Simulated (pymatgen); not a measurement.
# X-ray and neutron powder patterns of Ni₃Ge

Ni₃Ge (space group Pm3̄m, No. 221), with a = 3.530 Å (computed by DFT). Both patterns were computed from this one structure by kinematic theory, for X-rays of 0.4959 Å and neutrons of 1.5402 Å (nuclear scattering alone). The axis d doesn’t depend on the wavelength, so lines of the same planes stand at the same place.

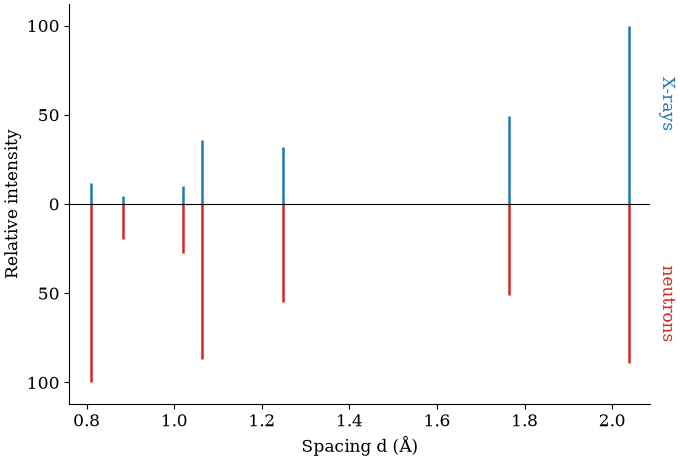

In the range that both cover, (111) (d = 2.038 Å) is the strongest line with X-rays and (331) (d = 0.810 Å) with neutrons. (331) goes from 12 % with X-rays to 100 % with neutrons. X-rays scatter from electrons, so Ge with 32 of them outweighs Ni with 28, and the atoms' scattering falls off towards small d. Neutrons scatter from nuclei, without such a fall-off, and with scattering lengths that have nothing to do with the number of electrons: 8.2 fm for Ge and 10.3 fm for Ni. The X-ray pattern was computed with the atoms at rest, the neutron pattern with B factors of 0.3 to 0.4 Å². Both patterns are scaled to their strongest line in the range shown; lines under about 1 % are missing. The run says nothing on whether this crystal structure is the stable one.

Measured cost of the runs behind these results (pymatgen, Ni3Ge), all on 1 thread of Arm Neoverse V1, shared host:

| run | wall time |
| --- | --- |
| X-ray powder pattern | 1.7 s |
| neutron powder pattern | 1.6 s |
